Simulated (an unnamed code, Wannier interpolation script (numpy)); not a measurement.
## Ag: Hall response under strain

Aim: follow the Hall conductivities of Ag as the cell is strained.

Method: PBEsol, plane waves, spinors with spin–orbit coupling; Wannier interpolation on the unnamed code's states.

## (1) Set-up

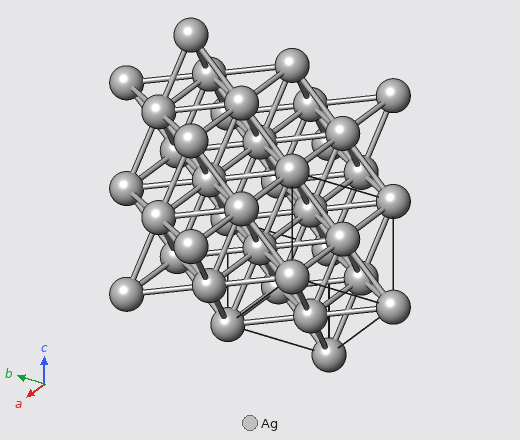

The cell as given, from a free direction (silver light grey). 1×2×2 cells are drawn. This picture shows the conventional cell, with its axes. Some periodic images of atoms are drawn too.

The cell is taken from the Crystallography Open Database. 

## (2) The state with spin–orbit coupling, the unnamed code

A spin Hall current needs spin–orbit coupling here, so the states are spinors from the start. The run fixes the density and the energy scale for the windows of the Wannier step. A path through the zone is solved too, as a test for the model.

Input file input.yaml:

```yaml
crystal:
  lattice:
    - [0.0, 2.04275, 2.04275]
    - [2.04275, 0.0, 2.04275]
    - [2.04275, 2.04275, 0.0]
  atoms:
    - { symbol: Ag, position: [0.0, 0.0, 0.0] }
kpoints:
  mp_grid: { grid: [9, 9, 9] }
  band_path:
    path:
      - [0.0, 0.0, 0.0]
      - [0.5, 0.0, 0.5]
      - [0.625, 0.25, 0.625]
      - [0.375, 0.375, 0.75]
      - [0.0, 0.0, 0.0]
      - [0.5, 0.5, 0.5]
    npoints: 15
scf:
  occupations: { method: fermi_dirac, width: 0.05 }
  n_extra_bands: 9
  max_iter: 120
hamiltonian:
  xc: pbesol
magnetization:
  noncollinear: true
  spin_orbit: true
output:
  write_bands: true
  eigenvalues: true
checkpoint:
  write: ck
```

Command:

```console
$ dft run input.yaml --threads 2 --pin off --max-ram 5120MiB --backend cpu --events-out ev --progress --plain --runs-dir out
```

Numbers of over 12 decimals in the logs are rounded to 6 here.

Output:

```text
scf.n_extra_bands = 9 over 19 filled bands (N_el = 19.0): the run solves 28 bands
Engine: dft, aarch64-unknown-linux-gnu
Pseudopotentials: kind: paw_fr
Pseudopotential: Ag, paw_fr, valence charge 19, recommended cutoff 420 eV (normal), Ag.paw#standard-fr
Functional definition: PBEsol
  exchange = pbesol_x
  correlation = pbesol_c
[...]
k-point 0: bands = [... 15 lower, 12.6381, 13.5352, 13.5352, 13.5352, 13.5352, 33.0085, 33.0085, 36.3307, ... 5 higher]
  k-point 1: bands = [... 15 lower, 12.7031, 13.4720, 13.4720, 13.5393, 13.5393, 32.8186, 32.8186, 34.3645, ... 5 higher]
  k-point 2: bands = [... 15 lower, 12.8498, 13.4709, 13.4709, 13.6808, 13.6808, 29.3170, 29.3170, 33.7606, ... 5 higher]
  k-point 34: bands = [... 15 lower, 13.5590, 14.4185, 14.4185, 21.1515, 21.1515, 23.9622, 23.9622, 24.7968, ... 5 higher]
[key lines of the parts left out:]
SCF converged after 6 iterations
Magnetization: |M| = 0.0000 μB,  M = (+0.0000, +0.0000, +0.0000) μB
Free energy (F): -7524.574759 eV
Fermi energy:    17.441409 eV
```

Run time: 2.6 s. Hardware: 2 threads of Arm Neoverse V2, shared host; peak memory 0.32 GiB.

This step gave:

* Fermi energy: 17.44 eV

The run, held to time reversal, converged; its Fermi energy lies at 17.44 eV on this program's zero.

## (3) The Wannier set

The dense sums are done on a tight-binding model made from this coarse mesh. The frozen window covers the Fermi energy, where the model has to be best; the outer window reaches high to give the trial orbitals states to project on.

Trial orbitals: Ag 5s, Ag 5p and Ag 4d (18 spinor functions). The windows are counted from the Fermi energy of the run before: outer to 37.6 eV above it, frozen to 3.0 eV.

input.yaml, the sections that differ from step 2:

```yaml
kpoints:
  mp_grid: { grid: [9, 9, 9] }
checkpoint:
  read: ck
output:
  wannier:
    kmesh: [6, 6, 6]
    projections:
      - { species: Ag, l: s, shell: 5 }
      - { species: Ag, l: p, shell: 5 }
      - { species: Ag, l: d, shell: 4 }
    seedname: w
    disentanglement: { window: [9.18, 55.0], frozen_window: [9.18, 20.44] }
# crystal, scf, hamiltonian, magnetization: as in step 2
```

Output:

```text
Ag: the file doesn't list 5p, so it is added from the neutral free atom; the dataset's partial waves leave at most 1.1e-2 of an orbital's norm unspanned inside its sphere
[...]
Crystal: 1 atoms, lattice volume = 17.048 Å³
Basis set: ecut = 420 eV, 331 PW (Γ)
Bands: 28, of which v1, the nominal top of the filled ones, is band 19 counted from 1 (18 counted from 0)
[...]
k-point 0: bands = [... 15 lower, 12.6381, 13.5353, 13.5353, 13.5353, 13.5353, 33.0085, 33.0085, 36.3307, ... 5 higher]
  k-point 1: bands = [... 15 lower, 12.7032, 13.4720, 13.4720, 13.5393, 13.5393, 32.8186, 32.8186, 34.3645, ... 5 higher]
  k-point 2: bands = [... 15 lower, 12.8499, 13.4710, 13.4710, 13.6808, 13.6808, 29.3170, 29.3170, 33.7606, ... 5 higher]
  k-point 34: bands = [... 15 lower, 13.5590, 14.4185, 14.4185, 21.1515, 21.1515, 23.9623, 23.9623, 24.7968, ... 5 higher]
[key lines of the parts left out:]
SCF converged after 2 iterations
Magnetization: |M| = 0.0000 μB,  M = (+0.0000, +0.0000, +0.0000) μB
Free energy (F): -7524.574759 eV
Fermi energy:    17.441414 eV
```

Elapsed: 8.2 s, on 2 threads; peak memory 0.55 GiB.

The run wrote the overlaps, projections and energies for the next step.

## (4) Sums over the zone

Now the model is summed over the zone. Several meshes show the convergence; the finer ones use the symmetry of the state to skip equivalent points.

A script picks the subspace from the projections, lowers the spread by a short descent, and takes spin and orbital operators from the orthonormalised projections. Pairs of states closer than 0.02 eV are damped in the spin and orbital sums (the key broadening serves the optics alone). Meshes are rounded to multiples of the Wannier mesh, and the results are averaged over the point group, which imposes its zeros and equalities. The tops of the windows are set anew from the energies on the Wannier mesh. The key l_leaves_out drops the listed p shells from the orbital operator. 

Input file berry.in:

```
seed = w
model = projections
fermi_energy = 17.44141
temperature = 300
threads = 2
electrons = 11
meshes = 36 36 36  72 72 72  108 108 108
reduce_mesh = true
outer_window = 9.18 51.52
frozen_window = 9.18 20.44
subspace_iterations = 15
spread_steps = 150
start = atomic
l_leaves_out = 2  # p shells of the metals
broadening = 0.05
bands_file = bands.tsv
path = 0 0 0  0.5 0 0.5  0.625 0.25 0.625  0.375 0.375 0.75  0 0 0  0.5 0.5 0.5
check_window = 1.5
```

Command:

```console
$ python berry.py berry.in
```

Output:

```text
Wannier interpolation of Berry-phase quantities

 bands 46, functions 18, k-points 216 (6 6 6), neighbours 8
 states in the outer window: 26 to 36; frozen: 10 to 12
 subspace: Omega_I = 13.6353 A^2 after 15 iterations; least singular value of the projections 8.88e-02; spread descent 15 steps; share on the trial orbitals 0.9925
 total spread 22.1629 A^2
   n      centre (A)                     spread (A^2)
   1    0.0000    0.0000    0.0000     1.6965
   2    0.0000    0.0000    0.0000     1.6965
   3    0.0000    0.0000    0.0000     2.0940
   4    0.0000    0.0000    0.0000     2.0940
   5    0.0000    0.0000    0.0000     2.0940
   6    0.0000    0.0000    0.0000     2.0940
[...]
sums are averaged over 96 operations of the point group (48 with time reversal)
 Fermi level of the model for 11 electrons at 300 K: 17.1891 eV (-252 meV from the typed one)

 bands on the path within 1.5 eV of the Fermi level: miss against the run's own, r.m.s. 35.5 meV, largest 83 meV (46 levels)
 model ready after 6 s

 anomalous Hall conductivity at the Fermi level (S/cm)
   mesh            T = 0: yz          zx          xy    |  T: yz          zx          xy       seconds   points summed
   36   36   36          0.0         0.0         0.0  |         0.0         0.0         0.0      11.6     46656
   72   72   72          0.0         0.0         0.0  |         0.0         0.0         0.0       4.0     15552
  108  108  108          0.0         0.0         0.0  |         0.0         0.0         0.0      10.2     42120
 mesh 36 36 36: spin Hall z:xy x:yz y:zx      58.3      58.3      58.3; orbital    -106.6    -106.6    -106.6; Nernst   0.000   0.000   0.000
 mesh 72 72 72: spin Hall z:xy x:yz y:zx      58.4      58.4      58.4; orbital    -106.8    -106.8    -106.8; Nernst   0.000   0.000   0.000
 mesh 108 108 108: spin Hall z:xy x:yz y:zx      58.3      58.3      58.3; orbital    -106.5    -106.5    -106.5; Nernst   0.000   0.000   0.000
 largest part removed by the averaging on the shifted mesh 36 36 36 (noise of model and mesh): ahc 0, shc 0, ohc 1

 at the Fermi level, T = 300 K: states below 11.000, density of states 0.277 /eV a cell
[...]
plasma energies xx yy zz (eV):    9.164    9.164    9.164
[...]
spin Hall conductivity ((hbar/e) S/cm); rows current, columns field
   x         0.0        0.0        0.0
             0.0        0.0       58.3
             0.0      -58.3        0.0
   y         0.0        0.0      -58.3
             0.0        0.0        0.0
            58.3        0.0        0.0
   z         0.0       58.3        0.0
           -58.3        0.0        0.0
             0.0        0.0        0.0
 orbital (atom-centred) Hall conductivity ((hbar/e) S/cm); rows current, columns field
   x         0.0        0.0        0.0
             0.0        0.0     -106.5
             0.0      106.5        0.0
   y         0.0        0.0      106.5
             0.0        0.0        0.0
          -106.5        0.0        0.0
   z         0.0     -106.5        0.0
           106.5        0.0        0.0
             0.0        0.0        0.0
[...]
done after 32 s
```

It took 32 s on 2 threads; peak memory 0.33 GiB; 60 s of CPU time.

The model's Fermi energy had to move by over 0.25 eV to hold the electrons, so its sums are not taken as properties.

Numbers from this step:

- least singular value of the projections: 0.08880
- miss along the path near the Fermi energy, r.m.s.: 0.03548 eV
- miss along the path near the Fermi energy, largest: 0.08265 eV

## (5) SCF on spinors, the unnamed code

The cell is changed (axial strain +0.080, counted from the unstrained cell), and the chain is run anew.

The cell differs from the one that the last finished run ended in (a 2.889 → 2.955 Å, b 2.889 → 2.955 Å, c 2.889 → 2.780 Å, α 60.0 → 61.9°, β 60.0 → 61.9°, γ 60.0 → 56.1°).

input.yaml, the sections that differ from step 3:

```yaml
crystal:
  lattice:
    - [0.0, 1.9656371, 2.20617]
    - [1.9656371, 0.0, 2.20617]
    - [1.9656371, 1.9656371, 0.0]
  atoms:
    - { symbol: Ag, position: [0.0, 0.0, 0.0] }
kpoints:
  mp_grid: { grid: [9, 9, 9] }
  band_path:
    path:
      - [0.0, 0.0, 0.0]
      - [0.0, 0.5, 0.5]
      - [0.25, 0.75, 0.5]
      - [0.0, 0.5, 0.0]
      - [0.0, 0.0, 0.0]
      - [0.5, 0.5, 0.0]
    npoints: 15
output:
  write_bands: true
  eigenvalues: true
checkpoint:
  write: ck
# scf, hamiltonian, magnetization: as in step 3
```

Command:

```console
$ dft run input.yaml --threads 2 --pin off --max-ram 5120MiB --backend cpu --events-out ev --progress --plain --runs-dir out
```

Output:

```text
[...]
Crystal: 1 atoms, lattice volume = 17.048 Å³
Basis set: ecut = 420 eV, 323 PW (Γ)
Bands: 28, of which v1, the nominal top of the filled ones, is band 19 counted from 1 (18 counted from 0)
Symmetry: 16 space group operations + 16 with time reversal
[...]
k-points: 75 of 729
Projection manifold: j_resolved (fully-relativistic pseudo-atomic orbitals)
[...]
k-point 0: bands = [... 15 lower, 12.8320, 13.1603, 13.1603, 13.8902, 13.8902, 33.2010, 33.2010, 35.5341, ... 5 higher]
  k-point 1: bands = [... 15 lower, 12.8670, 13.1816, 13.1816, 13.8195, 13.8195, 32.9496, 32.9496, 34.3831, ... 5 higher]
  k-point 2: bands = [... 15 lower, 13.0082, 13.3861, 13.3861, 13.7655, 13.7655, 29.4088, 29.4088, 33.5831, ... 5 higher]
  k-point 74: bands = [... 15 lower, 14.1351, 14.4948, 14.4948, 18.3015, 18.3015, 22.1457, 22.1457, 27.3156, ... 5 higher]
[key lines of the parts left out:]
SCF converged after 7 iterations
Magnetization: |M| = 0.0000 μB,  M = (+0.0000, +0.0000, +0.0000) μB
Free energy (F): -7524.539557 eV
Fermi energy:    17.472433 eV
```

Wall time 4.2 s (2 threads); peak memory 0.34 GiB; 8.1 s of CPU time.

Read from the output:

```yaml
fermi_energy: 17.47 eV
```

The run, held to time reversal, converged; its Fermi energy lies at 17.47 eV on this program's zero.

## (6) Overlaps and projections

The Wannier step is made anew for this run.

Trial orbitals: Ag 5s, Ag 5p and Ag 4d (18 spinor functions). The windows are counted from the Fermi energy of the run before: outer to 37.6 eV above it, frozen to 3.0 eV.

input.yaml, the sections that differ from step 5:

```yaml
kpoints:
  mp_grid: { grid: [9, 9, 9] }
checkpoint:
  read: ck
output:
  wannier:
    kmesh: [6, 6, 6]
    projections:
      - { species: Ag, l: s, shell: 5 }
      - { species: Ag, l: p, shell: 5 }
      - { species: Ag, l: d, shell: 4 }
    seedname: w
    disentanglement: { window: [9.18, 55.03], frozen_window: [9.18, 20.47] }
# crystal, scf, hamiltonian, magnetization: as in step 5
```

Output:

```text
[...]
Crystal: 1 atoms, lattice volume = 17.048 Å³
Basis set: ecut = 420 eV, 323 PW (Γ)
Bands: 28, of which v1, the nominal top of the filled ones, is band 19 counted from 1 (18 counted from 0)
Symmetry: 16 space group operations + 16 with time reversal
[...]
k-points: 75 of 729
Projection manifold: j_resolved (fully-relativistic pseudo-atomic orbitals)
[...]
k-point 0: bands = [... 15 lower, 12.8320, 13.1603, 13.1603, 13.8902, 13.8902, 33.2010, 33.2010, 35.5341, ... 5 higher]
  k-point 1: bands = [... 15 lower, 12.8670, 13.1816, 13.1816, 13.8195, 13.8195, 32.9496, 32.9496, 34.3831, ... 5 higher]
  k-point 2: bands = [... 15 lower, 13.0081, 13.3861, 13.3861, 13.7655, 13.7655, 29.4088, 29.4088, 33.5831, ... 5 higher]
  k-point 74: bands = [... 15 lower, 14.1351, 14.4948, 14.4948, 18.3015, 18.3015, 22.1457, 22.1457, 27.3156, ... 5 higher]
[key lines of the parts left out:]
SCF converged after 2 iterations
Magnetization: |M| = 0.0000 μB,  M = (+0.0000, +0.0000, +0.0000) μB
Free energy (F): -7524.539557 eV
Fermi energy:    17.472427 eV
```

The job ended after 12 s (2 threads; peak memory 0.59 GiB).

The run wrote the overlaps, projections and energies for the next step.

## (7) Sums over the zone

The script again builds its own model from the overlaps and sums it.

Input file berry.in:

```
seed = w
model = projections
fermi_energy = 17.47243
temperature = 300
threads = 2
electrons = 11
meshes = 30 30 30  60 60 60  90 90 90
reduce_mesh = true
outer_window = 9.18 53.17
frozen_window = 9.18 20.47
subspace_iterations = 15
spread_steps = 150
start = atomic
broadening = 0.1
bands_file = bands.tsv
path = 0 0 0  0 0.5 0.5  0.25 0.75 0.5  -0 0.5 0  0 0 0  0.5 0.5 0
check_window = 1.5
```

Command:

```console
$ python berry.py berry.in
```

Output:

```text
Wannier interpolation of Berry-phase quantities

 bands 46, functions 18, k-points 216 (6 6 6), neighbours 10
 states in the outer window: 30 to 36; frozen: 10 to 12
 subspace: Omega_I = 13.1758 A^2 after 15 iterations; least singular value of the projections 8.43e-02; spread descent 15 steps; share on the trial orbitals 0.9917
 total spread 21.4589 A^2
   n      centre (A)                     spread (A^2)
   1    0.0000    0.0000    0.0000     1.6682
   2    0.0000    0.0000    0.0000     1.6682
   3    0.0000    0.0000    0.0000     1.9104
   4    0.0000    0.0000    0.0000     1.9104
   5    0.0000    0.0000    0.0000     2.0191
   6    0.0000    0.0000    0.0000     2.0191
[...]
sums are averaged over 32 operations of the point group (16 with time reversal)
 Fermi level of the model for 11 electrons at 300 K: 17.1770 eV (-295 meV from the typed one)

 bands on the path within 1.5 eV of the Fermi level: miss against the run's own, r.m.s. 19.2 meV, largest 41 meV (60 levels)
 model ready after 7 s

 anomalous Hall conductivity at the Fermi level (S/cm)
   mesh            T = 0: yz          zx          xy    |  T: yz          zx          xy       seconds   points summed
   30   30   30          0.0         0.0         0.0  |         0.0         0.0         0.0       6.7     27000
   60   60   60          0.0         0.0         0.0  |         0.0         0.0         0.0       5.3     22032
   90   90   90          0.0         0.0         0.0  |         0.0         0.0         0.0      15.0     62208
 mesh 30 30 30: spin Hall z:xy x:yz y:zx      60.6      60.1      60.2; orbital    -841.9    -785.0    -829.8; Nernst   0.000   0.000   0.000
 mesh 60 60 60: spin Hall z:xy x:yz y:zx      60.5      60.1      60.2; orbital    -842.0    -785.2    -830.1; Nernst   0.000   0.000   0.000
 mesh 90 90 90: spin Hall z:xy x:yz y:zx      60.6      60.1      60.2; orbital    -841.9    -785.1    -829.8; Nernst   0.000   0.000   0.000
 largest part removed by the averaging on the shifted mesh 30 30 30 (noise of model and mesh): ahc 0, shc 0, ohc 1

 at the Fermi level, T = 300 K: states below 10.999, density of states 0.277 /eV a cell
[...]
plasma energies xx yy zz (eV):    9.061    9.061    9.144
[...]
spin Hall conductivity ((hbar/e) S/cm); rows current, columns field
   x         0.0        0.0        0.0
             0.0        0.0       60.1
             0.0      -60.2        0.0
   y         0.0        0.0      -60.1
             0.0        0.0        0.0
            60.2        0.0        0.0
   z         0.0       60.6        0.0
           -60.6        0.0        0.0
             0.0        0.0        0.0
 orbital (atom-centred) Hall conductivity ((hbar/e) S/cm); rows current, columns field
   x         0.0        0.0        0.0
             0.0        0.0     -785.1
             0.0      829.8        0.0
   y         0.0        0.0      785.1
             0.0        0.0        0.0
          -829.8        0.0        0.0
   z         0.0     -841.9        0.0
           841.9        0.0        0.0
             0.0        0.0        0.0
[...]
done after 34 s
```

Elapsed: 34 s, on 2 threads; peak memory 0.39 GiB; 64 s of CPU time.

The model's Fermi energy had to move by over 0.25 eV to hold the electrons, so its sums are not taken as properties.

Read from the output:

```yaml
least_singular_value_of_the_projections: 0.08429
miss_along_the_path_near_the_fermi_energy_r_m_s: 0.01916 eV
miss_along_the_path_near_the_fermi_energy_largest: 0.04113 eV
```

## (8) The state with spin–orbit coupling, the unnamed code

The cell is changed (volume strain -0.030, counted from the unstrained cell), and the chain is run anew.

The cell differs from the one that the last finished run ended in (a 2.955 → 2.860 Å, b 2.955 → 2.860 Å, c 2.780 → 2.860 Å, α 61.9 → 60.0°, β 61.9 → 60.0°, γ 56.1 → 60.0°).

input.yaml, the sections that differ from step 6:

```yaml
crystal:
  lattice:
    - [0.0, 2.02211475, 2.02211475]
    - [2.02211475, 0.0, 2.02211475]
    - [2.02211475, 2.02211475, 0.0]
  atoms:
    - { symbol: Ag, position: [0.0, 0.0, 0.0] }
kpoints:
  mp_grid: { grid: [9, 9, 9] }
  band_path:
    path:
      - [0.0, 0.0, 0.0]
      - [0.5, 0.0, 0.5]
      - [0.625, 0.25, 0.625]
      - [0.375, 0.375, 0.75]
      - [0.0, 0.0, 0.0]
      - [0.5, 0.5, 0.5]
    npoints: 15
output:
  write_bands: true
  eigenvalues: true
checkpoint:
  write: ck
# scf, hamiltonian, magnetization: as in step 6
```

Command:

```console
$ dft run input.yaml --threads 2 --pin off --max-ram 5120MiB --backend cpu --events-out ev --progress --plain --runs-dir out
```

Output:

```text
[...]
Crystal: 1 atoms, lattice volume = 16.537 Å³
Basis set: ecut = 420 eV, 331 PW (Γ)
Bands: 28, of which v1, the nominal top of the filled ones, is band 19 counted from 1 (18 counted from 0)
Symmetry: 48 space group operations + 48 with time reversal
[...]
k-points: 35 of 729
Projection manifold: j_resolved (fully-relativistic pseudo-atomic orbitals)
[...]
k-point 0: bands = [... 15 lower, 13.2287, 14.1814, 14.1814, 14.1814, 14.1814, 33.7661, 33.7661, 37.2726, ... 5 higher]
  k-point 1: bands = [... 15 lower, 13.2975, 14.1153, 14.1153, 14.1834, 14.1834, 33.6575, 33.6575, 35.2541, ... 5 higher]
  k-point 2: bands = [... 15 lower, 13.4510, 14.1167, 14.1167, 14.3294, 14.3294, 30.2600, 30.2600, 34.5672, ... 5 higher]
  k-point 34: bands = [... 15 lower, 14.2031, 15.1159, 15.1159, 21.9561, 21.9561, 24.8094, 24.8094, 25.7046, ... 5 higher]
[key lines of the parts left out:]
SCF converged after 6 iterations
Magnetization: |M| = 0.0000 μB,  M = (+0.0000, +0.0000, +0.0000) μB
Free energy (F): -7524.578698 eV
Fermi energy:    18.121394 eV
```

Run time: 2.6 s. Hardware: 2 threads; peak memory 0.32 GiB.

This step gave:

| Property | Result |
| --- | --- |
| Fermi energy | 18.12 eV |

The run, held to time reversal, converged; its Fermi energy lies at 18.12 eV on this program's zero.

[end of part 1 of 2]

[Logs and program files are shortened in this print: banners, set-up blocks, solver, clock and traceback lines can be left out without a mark of their own.]

[Logs are printed without paths, hosts, clocks, repeated set-up lines and the standing remarks that a program may print on its own settings, such as how far it seeks lower states.]

[Hosts, paths, dates, database ids (printed as entryN), source tags and the programs' standing remarks are cut or masked in the printed files.]

[Where a cell is said to come from a database of computed structures, the database is the Materials Project.]

[Lattice constants of own cells that a recipe calls measured were typed without a cited source.]
